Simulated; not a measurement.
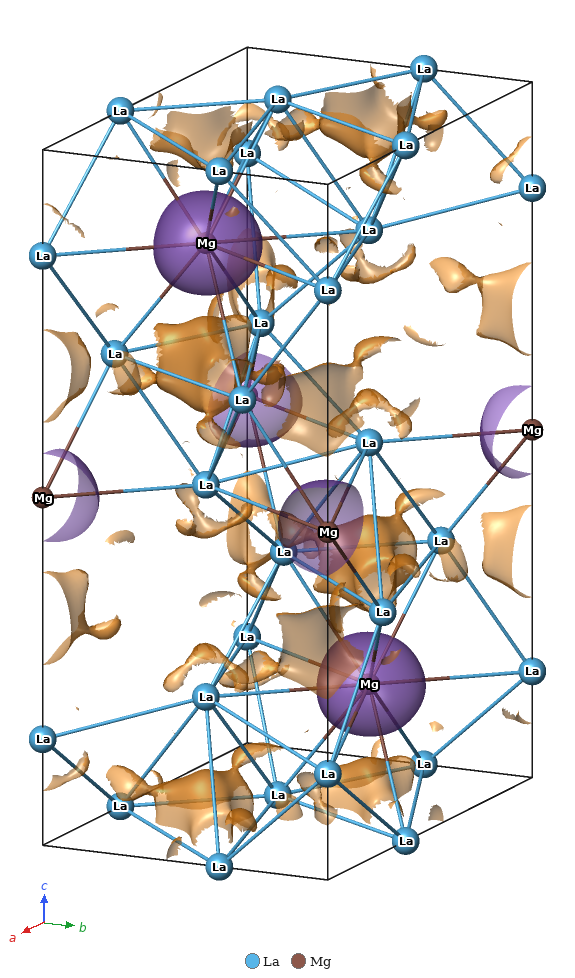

Figure. La5Mg. Deformation density (self-consistent density less superposed neutral spherical atoms): orange surfaces at +0.015 and purple ones at −0.015 e/Å³, in the conventional cell seen at an oblique angle (the regions close to the nuclei are left out). Cores are masked to 1.0 Å (La) and 0.9 Å (Mg).

Space group R32; the calculation finds a residual pressure of about −2 GPa at this fixed cell. The cell comes from a database of computed structures, not from a measurement.

The calculation used DFT PBEsol, scalar-relativistic, plane waves, PAW.

Core electrons are frozen (PAW), so the fields are smoothed inside the atomic spheres.

Input

```
crystal:
  lattice:
    - [-3.2248214437, 5.5855545858, 0.0]
    - [-6.4496428874, 0.0, 0.0]
    - [-3.2248214437, 1.8618515286, 5.8140196845]
  atoms:
    - { symbol: La, position: [0.0, 0.38042719, 0.0] }
    - { symbol: La, position: [0.84745975, 0.84745975, 0.45762075] }
    - { symbol: La, position: [0.61957281, 0.0, 0.0] }
    - { symbol: La, position: [0.38042719, 0.61957281, 0.0] }
    - { symbol: La, position: [0.15254025, 0.15254025, 0.54237925] }
    - { symbol: Mg, position: [0.5, 0.5, 0.5] }
basis:
  ecutwfc: 420
  fft_grid_basis: typed
kpoints:
  mp_grid: { grid: [6, 6, 6] }
hamiltonian:
  xc: pbesol
  pseudopotentials: { kind: paw }
scf:
  occupations: { method: gaussian, width: 0.05 }
output:
  forces: true
  stress: true
  eigenvalues: true
  bader: true
  write_density: true
  volumetric_format: npy
  elf: true
```

Launched as:

```sh
dft run input.yaml --threads 2 --pin off --max-ram 4096MiB --backend cpu --events-out ev --progress --plain --runs-dir out
```

The picture shows the conventional cell (a = 6.45 Å, b = 6.45 Å, c = 17.44 Å, α = 90.00°, β = 90.00°, γ = 120.00°).

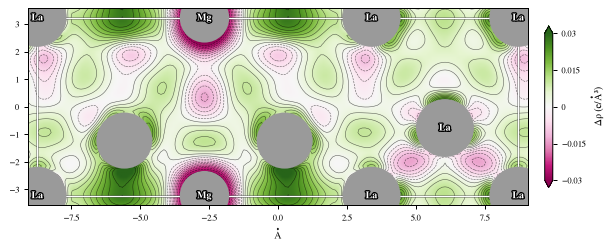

The same field as a map on the (11̄0) plane of the conventional cell, with grey discs over the atomic cores.

Where does charge go when the atoms form this crystal?

La–La (3.49 Å): Δρ is about zero at the midpoint (this contact isn't in the plane drawn). La–Mg (3.54 Å): Δρ is about zero at the midpoint (this contact isn't in the plane drawn). Over the whole cell, outside the masked cores, the largest gain lies at the edge of the masked core of La, and the largest loss lies at the edge of the masked core of Mg. The rearranged charge, half the integral of |Δρ|, is about 0.15 e an atom. Bader charges: La −0.06 to +0.18 and Mg −0.18 e. Among metals such charges hang on how the charge between the atoms is shared out.

Does the calculation give a gap?

It is metallic at this level of theory.

The run behind this (6 atoms in its input) needed 54 s of wall time on 2 threads of Arm Neoverse N1, with a peak memory of 0.55 GiB. The host was shared, and the program was a development build.
